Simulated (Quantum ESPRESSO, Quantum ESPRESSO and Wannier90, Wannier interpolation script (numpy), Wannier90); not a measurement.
# FeCo: cost and accuracy of the Hall conductivities

Cheaper and tighter settings are run for FeCo. Which results move, and what do they cost?

Method: PBE, plane waves, spinors with spin–orbit coupling; Wannier interpolation, in Quantum ESPRESSO and Wannier90.

**1. The starting structure**

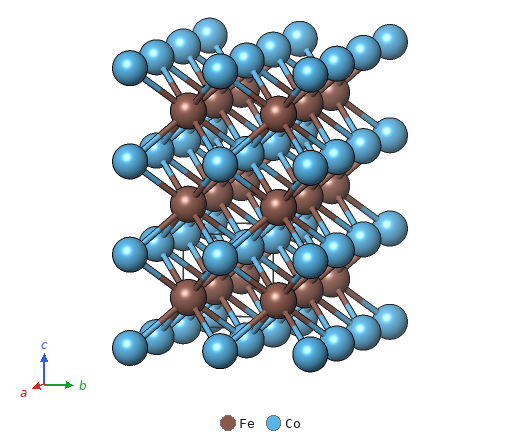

The starting structure, seen slightly off an axis (iron brown, cobalt blue). 3×2×3 cells are drawn. Some periodic images of atoms are drawn too.

The cell is taken from the Crystallography Open Database. 

**2. The state with spin–orbit coupling, Quantum ESPRESSO**

Anomalous and spin Hall currents need spin–orbit coupling here, so the states are spinors from the start. The run fixes the density and the energy scale for the windows of the Wannier step. With the coupling on, the direction of the moments lowers the symmetry and decides which components may be finite.

Starting order: parallel moments, majority spin along (0.00, 0.00, 1.00).

Contents of scf.in:

```
&control
  calculation = 'scf', prefix = 'w', outdir = './tmp', pseudo_dir = './pseudo'
/
&system
  ibrav = 0, nat = 2, ntyp = 2
  ecutwfc = 72
  occupations = 'smearing', smearing = 'fd', degauss = 0.003675
  nbnd = 55
  noncolin = .true., lspinorb = .true.
  starting_magnetization(1) = 0.262, angle1(1) = 0.0000, angle2(1) = 0.0000
  starting_magnetization(2) = 0.159, angle1(2) = 0.0000, angle2(2) = 0.0000
/
&electrons
  conv_thr = 1e-09, mixing_beta = 0.4, mixing_mode = 'plain', electron_maxstep = 100
/
CELL_PARAMETERS angstrom
 2.85700000 0.00000000 0.00000000
 0.00000000 2.85700000 0.00000000
 0.00000000 0.00000000 2.85700000
ATOMIC_SPECIES
 Fe 1.0 Fe.upf
 Co 1.0 Co.upf
ATOMIC_POSITIONS crystal
 Fe 0.50000000 0.50000000 0.50000000
 Co 0.00000000 0.00000000 0.00000000
K_POINTS automatic
 6 6 6 0 0 0
```

Started as:

```
$ OMP_NUM_THREADS=1 mpirun -n 8 pw.x -nk 8 -in scf.in > scf.out
```

The log of the run:

```text
[excerpt: banner, timings and solver notes left out]
Program PWSCF v.7.5 starts
     bravais-lattice index     =            0
     lattice parameter (alat)  =       5.3989  a.u.
     unit-cell volume          =     157.3719 (a.u.)^3
     number of atoms/cell      =            2
     number of atomic types    =            2
     number of electrons       =        33.00
     number of Kohn-Sham states=           55
[...]
Called by *egterg:
     Called by h_psi:
                                        0.00s GPU  (     208 calls)
     General routines
     Parallel routines
=------------------------------------------------------------------------------=
   JOB DONE.
=------------------------------------------------------------------------------=
=------------------------------------------------------------------------------=
   JOB DONE.
=------------------------------------------------------------------------------=
[key lines of the parts left out:]
total magnetization       =    -0.00     0.00     4.78 Bohr mag/cell
!    total energy              =    -556.65403073 Ry
the Fermi energy is    18.2482 ev
convergence has been achieved in  12 iterations
```

The job ended after 15 s (8 MPI ranks of Arm Neoverse V2, shared host).

This step gave:

| Item | Value |
| --- | --- |
| Fermi energy | 18.25 eV |
| magnetization | 0, 0, 4.78 μB |
| absolute magnetization | 5.02 μB |

The run ends ferromagnetic, in the typed pattern.

**3. States on the Wannier mesh**

This interface needs every point of a uniform mesh, without symmetry, and many empty states for the outer window.

Contents of nscf.in:

```
&control
  calculation = 'nscf', prefix = 'w', outdir = './tmp', pseudo_dir = './pseudo', verbosity = 'low'
/
&system
  ibrav = 0, nat = 2, ntyp = 2
  ecutwfc = 72
  occupations = 'smearing', smearing = 'fd', degauss = 0.003675
  nbnd = 90
  noncolin = .true., lspinorb = .true.
  starting_magnetization(1) = 0.262, angle1(1) = 0.0000, angle2(1) = 0.0000
  starting_magnetization(2) = 0.159, angle1(2) = 0.0000, angle2(2) = 0.0000
  nosym = .true., noinv = .true.
/
&electrons
  conv_thr = 1e-09, mixing_beta = 0.4, mixing_mode = 'plain', electron_maxstep = 100, diago_full_acc = .true.
/
CELL_PARAMETERS angstrom
 2.85700000 0.00000000 0.00000000
 0.00000000 2.85700000 0.00000000
 0.00000000 0.00000000 2.85700000
ATOMIC_SPECIES
 Fe 1.0 Fe.upf
 Co 1.0 Co.upf
ATOMIC_POSITIONS crystal
 Fe 0.50000000 0.50000000 0.50000000
 Co 0.00000000 0.00000000 0.00000000
K_POINTS crystal
64
 0.0000000000 0.0000000000 0.0000000000 0.01562500
 0.0000000000 0.0000000000 0.2500000000 0.01562500
 0.0000000000 0.0000000000 0.5000000000 0.01562500
 ... (the rest of the uniform mesh)
```

Started as:

```
$ OMP_NUM_THREADS=1 mpirun -n 8 pw.x -nk 8 -in nscf.in > nscf.out
```

The log of the run:

```text
[excerpt: banner, timings and solver notes left out]
[banner, memory and clock lines left out]
     bravais-lattice index     =            0
     lattice parameter (alat)  =       5.3989  a.u.
     unit-cell volume          =     157.3719 (a.u.)^3
     number of atoms/cell      =            2
     number of atomic types    =            2
     number of electrons       =        33.00
     number of Kohn-Sham states=           90
     kinetic-energy cutoff     =      72.0000  Ry
     charge density cutoff     =     288.0000  Ry
[...]
45.4941  45.6843  48.3085  49.1279  49.9288  49.9553  50.3143  50.3414
    51.7428  51.8451  52.3837  52.4813  55.0194  55.4182  58.5167  58.9324
    59.4362  59.4616  59.9069  59.9321  65.0077  65.0204  65.5790  65.5948
    69.1493  69.4376  69.5094  69.9308  70.0324  70.0963  70.4825  70.4919
    71.1687  71.1757
     the Fermi energy is    18.1326 ev
     (compare with:    18.2482 eV, computed in scf)
     XML data file, pseudopotentials, collected wavefunctions
                                        0.00s GPU  (     233 calls)
                                        0.00s GPU  (     233 calls)
```

Elapsed: 25 s, on 8 MPI ranks.

**4. The interface to Wannier90**

Overlaps between neighbouring points give spreads and the position operator; the spin matrices serve the spin current.

Contents of pw2wan.in:

```
&inputpp
  outdir = './tmp', prefix = 'w', seedname = 'w'
  write_mmn = .true., write_amn = .true., write_spn = .true., spn_formatted = .true.
/
```

Started as:

```
$ OMP_NUM_THREADS=1 mpirun -n 8 pw2wannier90.x -in pw2wan.in > pw2wannier90.out
```

The log of the run:

```text
[excerpt: banner, timings and solver notes left out]
[banner, memory and clock lines left out]
     Reading nscf_save data
     ./tmp/w.save/
     IMPORTANT: XC functional enforced from input :
     Exchange-correlation= PBE
                           (   1   4   3   4   0   0   0)
     Any further DFT definition will be discarded
     Please, verify this is what you really want
     Reading collected, re-writing distributed wavefunctions
      Spin CASE ( non-collinear )
  Wannier mode is: standalone
  -----------------
  *** Reading nnkp
  -----------------
[...]
0.500000    0.500000    0.500000  1  1  1    1.000000
[... cut ...]
  *** Compute  A projections
  Number of local k points =       64
  AMN calculated
  ---------------
  *** Compute  M
  ---------------
  Number of local k points =       64
  MMN calculated
  ------------------
  *** Compute  Spin
  ------------------
  Number of local k points =       64
  SPIN calculated
  *** Orbital terms are not computed
  *** SHC terms are not computed
  ----------------
  *** Write bands
  ----------------
  *** Plot info is not printed
  *** Parity info is not printed
  ------------
  *** Stop pp
  ------------
     Internal routines:
     Internal routines:
```

Run time: 8.9 s. Hardware: 8 MPI ranks.

**5. Wannier90**

The subspace is chosen for smoothness across the zone with the frozen states kept; with no localisation steps the functions are the projections of the trial orbitals on that subspace.

Contents of w.win:

```
num_wann = 36
num_bands = 74
exclude_bands = 1-16
dis_win_max = 66.05
dis_froz_max = 20.25
dis_num_iter = 100
dis_conv_tol = 1e-7
dis_mix_ratio = 0.8
num_iter = 0
conv_tol = 1e-6
conv_window = 4
num_print_cycles = 50
guiding_centres = true
spinors = true
spn_formatted = true
write_u_matrices = true
begin projections
f=0.500000,0.500000,0.500000:s;p;d
f=0.000000,0.000000,0.000000:s;p;d
end projections
begin unit_cell_cart
ang
 2.85700000 0.00000000 0.00000000
 0.00000000 2.85700000 0.00000000
 0.00000000 0.00000000 2.85700000
end unit_cell_cart
begin atoms_frac
Fe 0.50000000 0.50000000 0.50000000
Co 0.00000000 0.00000000 0.00000000
end atoms_frac
mp_grid = 4 4 4
begin kpoints
 0.0000000000 0.0000000000 0.0000000000
 0.0000000000 0.0000000000 0.2500000000
 0.0000000000 0.0000000000 0.5000000000
 ... (the rest of the uniform mesh)
end kpoints
```

Started as:

```
$ OMP_NUM_THREADS=1 mpirun -n 8 wannier90.x w > wannier90.out
```

The log of the run:

```text
[excerpt: banners, tables of k-points and intermediate centres left out]
                                    SYSTEM
                                    ------
                              Lattice Vectors (Ang)
                    a_1     2.857000   0.000000   0.000000
                    a_2     0.000000   2.857000   0.000000
                    a_3     0.000000   0.000000   2.857000
                   Unit Cell Volume:      23.32012  (Ang^3)
                        Reciprocal-Space Vectors (Ang^-1)
                    b_1     2.199225   0.000000   0.000000
[...]
 All done: wannier90 exiting
```

Read from the output:

| Quantity | Value |
| --- | --- |
| gauge-invariant spread | 19.60 Å² |
| diagonal spread | 1.90e-5 Å² |
| off-diagonal spread | 16.12 Å² |
| total spread | 35.72 Å² |

Interpolated by postw90 (geninterp) along a path through the zone, the model misses the run's bands near the Fermi energy by 19 meV r.m.s. (387 meV at most).

**6. Interpolation on dense meshes**

The Berry curvature peaks sharply where spin–orbit coupling splits states near the Fermi energy, so the sum is repeated on finer meshes, and a temperature smooths the occupation step.

A script takes Wannier90's subspace and gauge as they are, with no iterations of its own, and reads the exact spin matrices. Pairs of states closer than 0.02 eV are damped in the spin and orbital sums (the key broadening serves the optics alone). Meshes are rounded to multiples of the Wannier mesh, and the results are averaged over the point group, which imposes its zeros and equalities. The key l_leaves_out drops the listed p shells from the orbital operator. Vectors are given as (σ_yz, σ_zx, σ_xy). The axis is that of the majority spin, which the programs print as a positive magnetization (up less down electrons); the magnetic moment of electrons points against their spin, so papers that count along it give the other sign.

Contents of berry.in:

```
seed = w
model = wannier90
reduce_mesh = true
fermi_energy = 18.24819
temperature = 300
threads = 8
electrons = 17
moments = 0.000 -0.000 2.974  -0.000 0.000 1.895
meshes = 36 36 36  72 72 72  108 108 108
outer_window = 9.08 66.05
frozen_window = 9.08 20.25
l_leaves_out = 2 5  # p shells of the metals
broadening = 0.1
plane = -0.5 -0.0 -0.5  1 0 0  0 0 1
plane_points = 61
node_window = 0.2
node_mesh = 14
```

Started as:

```
$ python berry.py berry.in
```

The log of the run:

```text
Wannier interpolation of Berry-phase quantities

 bands 74, functions 36, k-points 64 (4 4 4), neighbours 6
 states in the outer window: 61 to 73; frozen: 20 to 24
 subspace: Omega_I = 19.5993 A^2 [...]; least singular value of the projections 2.53e-01; [...]; share on the trial orbitals 0.9817
 total spread 35.7219 A^2
   n      centre (A)                     spread (A^2)
   1    1.4285    1.4285    1.4285     1.6245
   2    1.4285    1.4285    1.4285     1.6670
   3    1.4285    1.4285    1.4285     1.5608
   4    1.4285    1.4285    1.4285     1.6296
   5    1.4285    1.4285    1.4285     1.5693
   6    1.4285    1.4285    1.4285     1.6297
[...]
sums are averaged over 16 operations of the point group (8 with time reversal)
 Fermi level of the model for 17 electrons at 300 K: 18.3903 eV (+142 meV from the typed one)
 model ready after 7 s

 anomalous Hall conductivity at the Fermi level (S/cm)
   mesh            T = 0: yz          zx          xy    |  T: yz          zx          xy       seconds   points summed
   36   36   36          0.0         0.0      -161.7  |         0.0         0.0      -181.0      14.0     46656
   72   72   72          0.0         0.0      -304.3  |         0.0         0.0      -266.4      10.6     35200
  108  108  108          0.0         0.0      -209.3  |         0.0         0.0      -248.1      27.9     94080
 mesh 36 36 36: spin Hall z:xy x:yz y:zx     -31.1     590.2     598.4; orbital    1696.5    1660.6    1609.7; Nernst   0.000   0.000   0.240
 mesh 72 72 72: spin Hall z:xy x:yz y:zx     -37.1     509.9     596.0; orbital    1704.0    1665.7    1618.5; Nernst   0.000   0.000   0.849
 mesh 108 108 108: spin Hall z:xy x:yz y:zx     -35.5     487.3     590.8; orbital    1690.4    1658.3    1616.7; Nernst   0.000   0.000   0.525
 largest part removed by the averaging on the shifted mesh 36 36 36 (noise of model and mesh): ahc 2, shc 38, ohc 21

 at the Fermi level, T = 300 K: states below 17.000, density of states 1.150 /eV a cell
 anomalous Nernst conductivity yz zx xy (A/(m K)):     0.000     0.000     0.525
 plasma energies xx yy zz (eV):    6.566    6.566    6.494
 spin moment of the model (muB):    0.000    0.000    4.642
 orbital moment about the atoms (muB):   0.0000   0.0000   0.1476
 spin Hall conductivity ((hbar/e) S/cm); rows current, columns field
   x         0.0        0.0        0.0
             0.0        0.0      487.3
             0.0     -590.8        0.0
   y         0.0        0.0     -487.3
             0.0        0.0        0.0
           590.8        0.0        0.0
   z         0.0      -35.5        0.0
            35.5        0.0        0.0
             0.0        0.0        0.0
 orbital (atom-centred) Hall conductivity ((hbar/e) S/cm); rows current, columns field
   x         0.0        0.0        0.0
             0.0        0.0     1658.3
             0.0    -1616.7        0.0
   y         0.0        0.0    -1658.3
             0.0        0.0        0.0
          1616.7        0.0        0.0
   z         0.0     1690.4        0.0
         -1690.4        0.0        0.0
             0.0        0.0        0.0
[...]
curvature map on 61 x 61 points: largest |Omega| x y z (A^2)      157.1        0.0       55.3

 touching points of neighbouring bands within 0.2 eV: 10 found (4 s; the search isn't exhaustive)
    k (fractional)              lower band  E-EF (eV)  Chern number
  -0.0129   0.3726   0.0000       19       0.007 line or unresolved
   0.3726  -0.0129   0.0000       19       0.007 line or unresolved
   0.0282  -0.3501   0.0000       19       0.095 line or unresolved
  -0.3501   0.0282   0.0000       19       0.095 line or unresolved
   0.4489   0.0000  -0.0196       20      -0.163       +1
   0.0000   0.4489  -0.0196       20      -0.163       +1
   0.3684  -0.0142   0.0000       19       0.023 line or unresolved
  -0.0142   0.3684   0.0000       19       0.023 line or unresolved
   0.4489   0.0000   0.0196       20      -0.163       -1
   0.0000   0.4489   0.0196       20      -0.163       -1

 done after 68 s
```

It took 68 s on 8 threads; peak memory 0.37 GiB.

Counting electrons on the dense mesh moves the Fermi energy by +142 meV from the typed one; the mesh and smearing of the self-consistent run and the miss of the model all enter. All sums of the script use the moved value.

The model follows the run's bands within 1.5 eV of the Fermi energy to 19 meV r.m.s. and 387 meV at worst, inside the 50 and 400 meV that were set as limits.

On the meshes from coarse to fine the Hall conductivity along the spin axis at 300 K reads -181, -266 and -248 S/cm. The last step changes it by about 7 %.

On the meshes from coarse to fine the spin Hall component z:xy at 300 K reads -31, -37 and -36 (hbar/e) S/cm. The last step changes it by about 5 %.

T = 300 K, mesh [108, 108, 108]. The anomalous Hall conductivity, xy by shift of the Fermi energy, zero at the neutral filling:

| shift of the Fermi energy (eV) | anomalous Hall conductivity, xy (S/cm) |
| --- | --- |
| -1.50 | 588 |
| -1.25 | -465 |
| -1.00 | -222 |
| -0.75 | 6.4 |
| -0.50 | -75.7 |
| -0.25 | -193 |
| 0.00 | -248 |
| 0.25 | -74.7 |
| 0.50 | -940 |
| 0.75 | -95.5 |
| 1.00 | 685 |
| 1.25 | 185 |
| 1.50 | -270 |

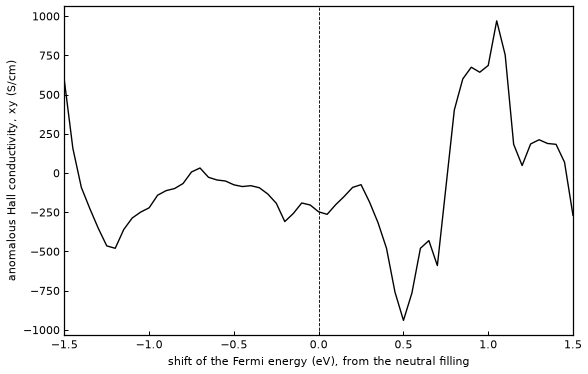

Anomalous Hall conductivity, xy against shift of the Fermi energy.

T = 300 K, mesh [108, 108, 108]. Spin Hall conductivity, z:xy against shift of the Fermi energy, zero at the neutral filling:

| shift of the Fermi energy (eV) | spin Hall conductivity, z:xy ((hbar/e) S/cm) |
| --- | --- |
| -1.4 | 230 |
| -1.2 | 146 |
| -1.0 | 134 |
| -0.8 | 20.6 |
| -0.6 | 24.1 |
| -0.4 | 24.5 |
| -0.2 | -33.1 |
| 0.0 | -35.5 |
| 0.2 | 121 |
| 0.4 | -65.5 |
| 0.6 | 76.0 |
| 0.8 | 378 |
| 1.0 | 359 |
| 1.2 | 65.7 |
| 1.4 | 190 |

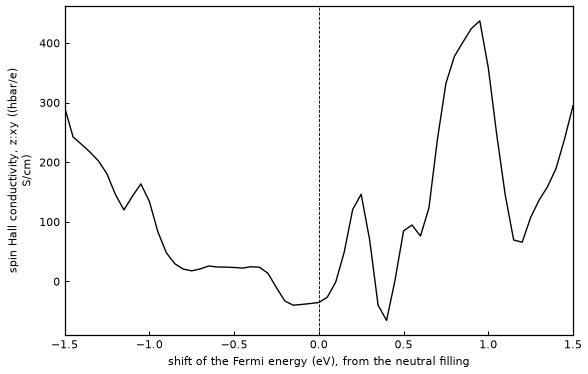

Spin Hall conductivity, z:xy against shift of the Fermi energy.

**7. SCF on spinors, Quantum ESPRESSO**

The chain is run anew with the cutoff, the self-consistent mesh, the Wannier mesh and the top of the frozen window raised together, so their effects aren't told apart.

Starting order: parallel moments, majority spin along (0.00, 0.00, 1.00).

scf.in, as its differences from that of step 2:

```diff
@@ -5,3 +5,3 @@
   ibrav = 0, nat = 2, ntyp = 2
-  ecutwfc = 72
+  ecutwfc = 82
   occupations = 'smearing', smearing = 'fd', degauss = 0.003675
@@ -26,2 +26,2 @@
 K_POINTS automatic
- 6 6 6 0 0 0
+ 7 7 7 0 0 0
```

Started as:

```
$ OMP_NUM_THREADS=1 mpirun -n 8 pw.x -nk 8 -in scf.in > scf.out
```

The log of the run:

```text
[excerpt: banner, timings and solver notes left out]
[banner, memory and clock lines left out]
     bravais-lattice index     =            0
     lattice parameter (alat)  =       5.3989  a.u.
     unit-cell volume          =     157.3719 (a.u.)^3
     number of atoms/cell      =            2
     number of atomic types    =            2
     number of electrons       =        33.00
[...]
xc contribution           =     -91.64716918 Ry
     ewald contribution        =    -367.21606944 Ry
     total magnetization       =     0.00    -0.00     4.55 Bohr mag/cell
     absolute magnetization    =     4.89 Bohr mag/cell
     convergence has been achieved in  12 iterations
     XML data file, charge density, pseudopotentials, collected wavefunctions
                                        0.00s GPU  (     205 calls)
                                        0.00s GPU  (     205 calls)
[key lines of the parts left out:]
!    total energy              =    -556.69030473 Ry
the Fermi energy is    18.4146 ev
```

Elapsed: 14 s, on 8 MPI ranks; 1.9 min of CPU time.

Numbers from this step:

| Property | Result |
| --- | --- |
| Fermi energy | 18.41 eV |
| magnetization | 0, 0, 4.55 μB |
| absolute magnetization | 4.89 μB |

The run ends ferromagnetic, in the typed pattern.

Against the run before, the free energy moves by -247 meV an atom.

**8. Wannier90**

Wannier90 is run for this member, with no localisation steps.

w.win, as its differences from that of step 5:

```diff
@@ -3,4 +3,4 @@
 exclude_bands = 1-16
-dis_win_max = 66.05
-dis_froz_max = 20.25
+dis_win_max = 68.38
+dis_froz_max = 21.41
 dis_num_iter = 100
@@ -30,7 +30,7 @@
 end atoms_frac
-mp_grid = 4 4 4
+mp_grid = 5 5 5
 begin kpoints
  0.0000000000 0.0000000000 0.0000000000
- 0.0000000000 0.0000000000 0.2500000000
- 0.0000000000 0.0000000000 0.5000000000
+ 0.0000000000 0.0000000000 0.2000000000
+ 0.0000000000 0.0000000000 0.4000000000
  ... (the rest of the uniform mesh)
```

Started as:

```
$ OMP_NUM_THREADS=1 mpirun -n 8 wannier90.x w > wannier90.out
```

The log of the run:

```text
[excerpt: banners, tables of k-points and intermediate centres left out]
                                    SYSTEM
                                    ------
                              Lattice Vectors (Ang)
                    a_1     2.857000   0.000000   0.000000
                    a_2     0.000000   2.857000   0.000000
                    a_3     0.000000   0.000000   2.857000
                   Unit Cell Volume:      23.32012  (Ang^3)
                        Reciprocal-Space Vectors (Ang^-1)
                    b_1     2.199225   0.000000   0.000000
[...]
 All done: wannier90 exiting
```

Read from the output:

```
gauge-invariant spread : 19.67 Å²
diagonal spread        : 2.29e-6 Å²
off-diagonal spread    : 16.38 Å²
total spread           : 36.05 Å²
```

Interpolated by postw90 (geninterp) along a path through the zone, the model misses the run's bands near the Fermi energy by 8.3 meV r.m.s. (85 meV at most).

(Continued in part 2 of 2.)

[Logs and program files are shortened in this print: banners, set-up blocks, solver, clock and traceback lines can be left out without a mark of their own.]

[Logs are printed without paths, hosts, clocks, repeated set-up lines and the standing remarks that a program may print on its own settings, such as how far it seeks lower states.]

[Hosts, paths, dates, database ids (printed as entryN), source tags and the programs' standing remarks are cut or masked in the printed files.]

[Where a cell is said to come from a database of computed structures, the database is the Materials Project.]

[Lattice constants of own cells that a recipe calls measured were typed without a cited source.]
